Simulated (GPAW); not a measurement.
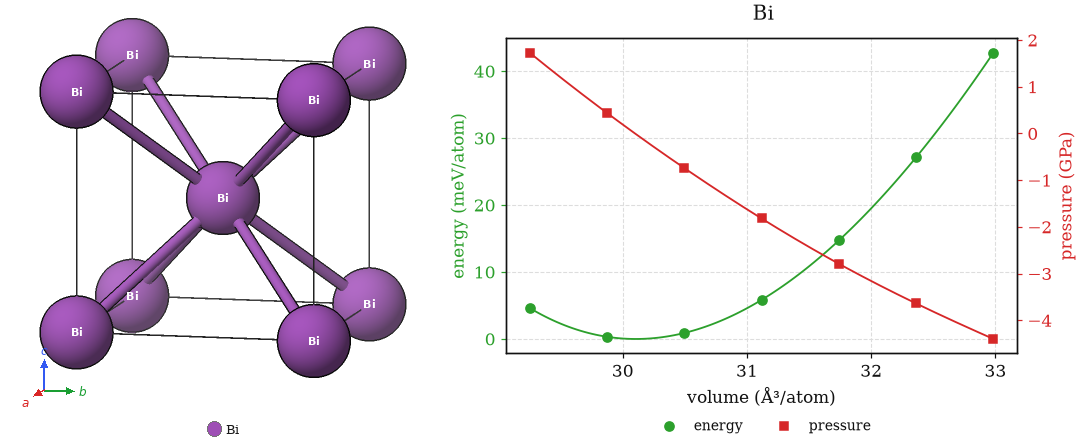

How it was computed, with GPAW 26.7.0: PAW DFT in plane waves, on a grid or in atomic orbitals, no spin polarisation; energies at scaled volumes of the given cell, shape and fractions fixed, counted from the fit's minimum, third-order Birch-Murnaghan fit. Level: PBE with D3(BJ).

```
         setting                                 value
          k mesh                                 9×9×9
     occupations                           Fermi–Dirac
  smearing width                               0.05 eV
      potentials  GPAW PAW data sets (gpaw data 1.2.1)
     wave cutoff                                600 eV
program settings                              basis pw
```

Cell as given: a = 3.432 Å, b = 3.432 Å, c = 3.432 Å, α = 109.47°, β = 109.47°, γ = 109.47°; 1 atom.

Figure. Energy and pressure against volume for Bi, space group Im-3m (No. 229). The conventional cell is drawn beside the plot.

A third-order Birch–Murnaghan fit gives V0 = 30.11 Å³/atom, B0 = 58.2 GPa and B′ = 4.1. The energy is 4.62 meV/atom at volume 29.25 Å³/atom and 42.74 meV/atom at 32.98 Å³/atom; the lowest computed point is at volume 29.87 Å³/atom (0.36 meV/atom), and no other minimum shows. The pressure falls from 1.73 GPa at volume 29.25 Å³/atom to −4.40 GPa at 32.98 Å³/atom, and changes sign near 30.10 Å³/atom.

Limits of the calculation: spin-orbit coupling left out, heavy elements.

Input file:
```
from ase import Atoms
from ase.calculators.mixing import SumCalculator
from ase.eos import EquationOfState
from ase.io import Trajectory
from ase.units import GPa
from dftd3.ase import DFTD3
from gpaw import GPAW, PW

atoms = Atoms(['Bi'],
              cell=[[-1.9814305318, 1.9814305318, 1.9814305318],
                    [1.9814305318, -1.9814305318, 1.9814305318],
                    [1.9814305318, 1.9814305318, -1.9814305318]],
              scaled_positions=[[0.0, 0.0, 0.0]],
              pbc=True)

traj = Trajectory('eos.traj', 'w')
volumes, energies = [], []
for x in [0.94, 0.96, 0.98, 1.0, 1.02, 1.04, 1.06]:
    a = atoms.copy()
    a.set_cell(atoms.cell * x**(1 / 3), scale_atoms=True)
    calc = GPAW(mode=PW(600),
                xc='PBE',
                kpts={'size': (9, 9, 9), 'gamma': True},
                occupations={'name': 'fermi-dirac', 'width': 0.05},
                nbands=15,
                convergence={'density': 1e-05, 'energy': 1e-05},
                maxiter=150,
                txt=f'eos-{x:.2f}.txt')
    a.calc = SumCalculator([calc, DFTD3(method='pbe', damping='d3bj')])
    energies.append(a.get_potential_energy())
    volumes.append(a.get_volume())
    p = -a.get_stress()[:3].mean() / GPa
    calc.write(f'eos-{x:.2f}.gpw')
    traj.write(a)
    print(f'{x:.2f} {volumes[-1]:10.4f} A^3 {energies[-1]:14.6f} eV {p:9.3f} GPa', flush=True)

v0, e0, B = EquationOfState(volumes, energies, eos='birchmurnaghan').fit()
print(f'V0 = {v0:.4f} A^3, E0 = {e0:.6f} eV, B0 = {B / GPa:.2f} GPa')
```

Command:
```bash
OMP_NUM_THREADS=1 python run.py
```

Cost: the PBE+D3(BJ) equation of state behind this needed 42 s (wall time) on one thread of Arm Neoverse V2. The host was shared with other jobs.
